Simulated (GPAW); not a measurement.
# The refractive index n and extinction coefficient k of diamond

Diamond (C), space group Fd3̄m (No. 227); a = 3.567 Å. The response was computed with PBE in GPAW, with local fields in the random-phase approximation (RPA), on a mesh of 27 × 27 × 27 k-points, with Lorentzian lines of 0.24 eV full width, widened afterwards by a Gaussian of 0.34 eV to dampen the ripples of the k-mesh. The curves follow from the dielectric function.

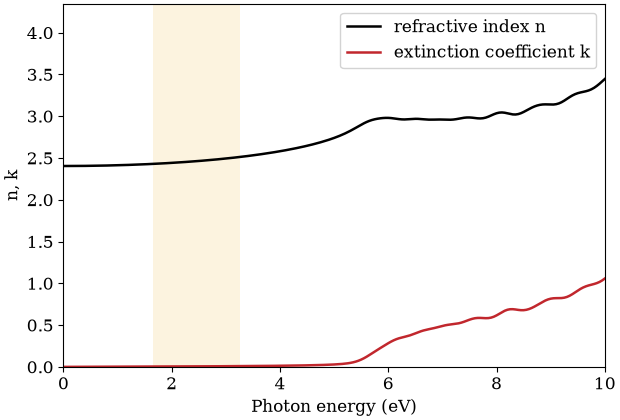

Far below the gap n is 2.40, and at 3 eV it has grown to 2.49. The smallest vertical gap on the mesh is 5.60 eV. Visible light is shaded. All of it lies below the calculated gap, so a perfect crystal would be colourless at this level.

Small bumps, above all near the onset, can be left over from the k-mesh. Excitons, which would raise the index near the gap, are left out. The smallest gap of all, 4.13 eV on the mesh, is indirect; the weak absorption that sets in there needs phonons and is missing here. Since PBE tends to underestimate gaps, a measured index is probably lower.

Wall times in the study that this comes from, which may hold more runs than are used here (GPAW, PBE, C, 2 atoms, cutoff 550 eV), all on 1 thread of Arm Neoverse V1, shared host:

| run | k-mesh | local-field cutoff | wall time |
| --- | --- | --- | --- |
| SCF | 11×11×11 | – | 4.8 s |
| states at fixed density | 27×27×27 | – | 60 s |
| dielectric function | 27×27×27 | 70 eV | 9.3 s |

Each time is that of one step. Some steps read the files of earlier runs, which need not all be listed here.
